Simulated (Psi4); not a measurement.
# S2O (Disulfur monoxide) at HF/3-21G

What is the vertical ionisation energy of S2O (Disulfur monoxide) at HF/3-21G? 

The calculation is run with Psi4 1.11.

**Experimental background.**

From NIST CCCBDB, for the gas: dipole moment 1.47 D.

How close the calculation comes is told below.

## Step 1: Starting point

The species is S2O (3 atoms), meant as a singlet with charge 0. As SMILES, `O=S=S`. The shape is that of a PBE0-D4/def2-TZVP optimisation.

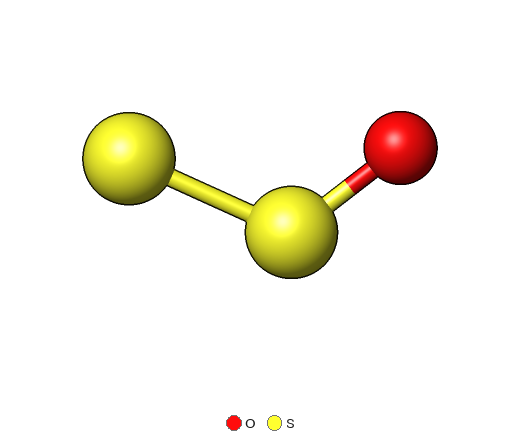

Viewed from a chosen angle; oxygen red, sulfur yellow.

## Step 2: The energy at HF/3-21G

job.inp

```
memory 2.2 GB

molecule {
  0 1
  O      0.85345701     2.27526805     0.93195623
  S      0.99989189    -0.38835762     0.28145581
  S     -1.85333000    -1.88691043    -1.21341204
  units bohr
  symmetry c1
}

set globals {
  basis         3-21G
  reference     rhf
  puream        true
  e_convergence 1e-09
  d_convergence 1e-08
  scf_type      pk
}

e_tot, wfn = energy("hf", return_wfn=True)
oeprop(wfn, "LOWDIN_CHARGES", "MULLIKEN_CHARGES", "QUADRUPOLE", title="HF")
```

On the command line:

```sh
$ psi4 job.inp job.out -n 1
```

job.out:

```text
[...]
  Running in c1 symmetry.
[...]
  Nuclear repulsion =  142.341724245657048
[...]
  Multiplicity = 1
[...]
  Nalpha       = 20
  Nbeta        = 20
[...]
    Number of basis functions: 35
[...]
   @RHF iter   1:  -865.27450504848605    1.10483e-01   1.24160e-02 DIIS/ADIIS
[...]
   @RHF iter  13:  -865.38489410190118   -2.16005e-12   4.75690e-09 DIIS
[...]
    Orbital Energies [Eh]
    ---------------------
    Doubly Occupied:
       1A    -91.515401     2A    -91.340224     3A    -20.534425
       4A     -9.119742     5A     -8.947071     6A     -6.794581
       7A     -6.788237     8A     -6.788206     9A     -6.622562
      10A     -6.616566    11A     -6.615014    12A     -1.484091
      13A     -1.129473    14A     -0.825923    15A     -0.657920
      16A     -0.629489    17A     -0.627990    18A     -0.457430
      19A     -0.403330    20A     -0.402458
[...]
  @RHF Final Energy:  -865.38489410190118
   => Energetics <=
    Nuclear Repulsion Energy =            142.3417242456570477
    One-Electron Energy =               -1478.8529752922522675
    Two-Electron Energy =                 471.1263569446938959
    Total Energy =                       -865.3848941019011818
[...]
 Multipole Moments:
 ------------------------------------------------------------------------------------
     Multipole            Electronic (a.u.)      Nuclear  (a.u.)        Total (a.u.)
 ------------------------------------------------------------------------------------
 L = 1.  Multiply by 2.5417464519 to convert [e a0] to [Debye]
 Dipole X            :          0.6420254           -0.0060304            0.6359950
 Dipole Y            :         -0.4837584           -0.0124971           -0.4962554
 Dipole Z            :         -0.0000000            0.0000000           -0.0000000
 Magnitude           :                                                    0.8066964
 L = 2.  Multiply by 1.3450342976 to convert [e a0^2] to [Debye ang]
 Quadrupole XX       :       -125.1143743          100.3247425          -24.7896318
 Quadrupole XY       :        -79.3657709           77.6962492           -1.6695217
[...]
  Mulliken Charges: (a.u.)
   Center  Symbol    Alpha    Beta     Spin     Total
       1     O     4.31465  4.31465  0.00000 -0.62930
       2     S     7.57631  7.57631  0.00000  0.84738
       3     S     8.10904  8.10904  0.00000 -0.21808
   Total alpha = 20.00000, Total beta = 20.00000, Total charge = -0.00000
  Lowdin Charges: (a.u.)
   Center  Symbol    Alpha    Beta     Spin     Total
       1     O     4.24908  4.24908  0.00000 -0.49817
       2     S     7.62057  7.62057  0.00000  0.75886
       3     S     8.13035  8.13035  0.00000 -0.26070
[...]
```

Wall time 4.8 s (1 thread of Intel Xeon at 2.50GHz (Skylake/Cascade Lake), shared host); peak memory 0.18 GiB.

## Step 3: The doublet cation: energy and gradient at UHF/3-21G

job.in

```
memory 2200 mb

molecule {
  1 2
  O      0.451630     1.204020     0.493170
  S      0.529120    -0.205510     0.148940
  S     -0.980740    -0.998510    -0.642110
  symmetry c1
  no_reorient
  no_com
}

set {
  basis         3-21G
  reference     uhf
  puream        true
  e_convergence 1e-09
  d_convergence 1e-08
  scf_type      pk
  maxiter       100
}

e_tot, wfn = gradient("scf", return_wfn=True)
oeprop(wfn, "MAYER_INDICES", "QUADRUPOLE", "MULLIKEN_CHARGES")
print_variables()
```

On the command line:

```sh
$ psi4 -i job.in -o job.out -n 1
```

job.out, shortened:

```text
[...]
  Running in c1 symmetry.
[...]
  Nuclear repulsion =  142.341724241183584
[...]
  Multiplicity = 2
[...]
  Nalpha       = 20
  Nbeta        = 19
[...]
    Number of basis functions: 35
[...]
   @UHF iter   1:  -864.84347730559318    5.41511e-01   1.36664e-02 DIIS/ADIIS
[...]
   @UHF iter  26:  -865.02795790922528   -9.09495e-13   6.69348e-09 DIIS
[...]
   @S^2 Observed:                7.626944425E-01
[...]
  @UHF Final Energy:  -865.02795790922528
   => Energetics <=
    Nuclear Repulsion Energy =            142.3417242411835844
    One-Electron Energy =               -1467.0618508590462170
    Two-Electron Energy =                 459.6921687086373822
    Total Energy =                       -865.0279579092252789
  UHF NO Occupations:
  HONO-2 :   18  A 1.9981824
  HONO-1 :   19  A 1.9964406
[...]
  -Total Gradient:
     Atom            X                  Y                   Z
    ------   -----------------  -----------------  -----------------
       1        0.013581278370    -0.112612904126    -0.024659927404
       2       -0.128277646715     0.059271947373    -0.033601353175
       3        0.114696368358     0.053340956754     0.058261280578
[...]
 Multipole Moments:
 ------------------------------------------------------------------------------------
     Multipole            Electronic (a.u.)      Nuclear  (a.u.)        Total (a.u.)
 ------------------------------------------------------------------------------------
 L = 1.  Multiply by 2.5417464519 to convert [e a0] to [Debye]
 Dipole X            :          6.6986349           -6.8273537           -0.1287189
 Dipole Y            :         16.9946450          -18.2021444           -1.2074994
 Dipole Z            :          7.0857294           -7.4556499           -0.3699204
 Magnitude           :                                                    1.2694347
 L = 2.  Multiply by 1.3450342976 to convert [e a0^2] to [Debye ang]
 Quadrupole XX       :        -95.8031673           76.7809650          -19.0222023
 Quadrupole XY       :        -64.8959913           65.2747811            0.3787898
[...]
  Mulliken Charges: (a.u.)
   Center  Symbol    Alpha    Beta     Spin     Total
[...]
```

Wall time 5.4 s (1 thread of Intel Xeon at 2.50GHz (Skylake/Cascade Lake), shared host); peak memory 0.18 GiB.

## Step 4: Outcome

At HF/3-21G:

```
                                          quantity          value
                         singlet S2O: total energy  -865.38489 Eh
                        singlet S2O: dipole moment         2.05 D
                          singlet S2O: HOMO energy      -10.95 eV
                          singlet S2O: LUMO energy       -1.17 eV
                        singlet S2O: HOMO–LUMO gap        9.79 eV
                      doublet cation: total energy  -865.02796 Eh
doublet cation: HOMO energy (highest over α and β)      -18.36 eV
 doublet cation: LUMO energy (lowest over α and β)       -8.55 eV
                              doublet cation: ⟨S²⟩          0.763
          doublet cation: largest force on an atom     7.469 eV/Å
vertical ionisation energy (to the doublet cation)       9.713 eV
```

The vertical ionisation energy comes to 9.71 eV (224 kcal/mol). The negative HOMO energy of the first species, 10.95 eV, lies 1.24 eV above that difference. Mulliken charges (singlet S2O) run from -0.63 on O1 to +0.85 on S2. At HF/3-21G: The measured dipole moment is 1.47 D (NIST CCCBDB); the computed value is 0.58 D (39 %) too high. Mulliken charges (doublet cation) run from -0.43 on O1 to +1.04 on S2; they depend strongly on the basis.
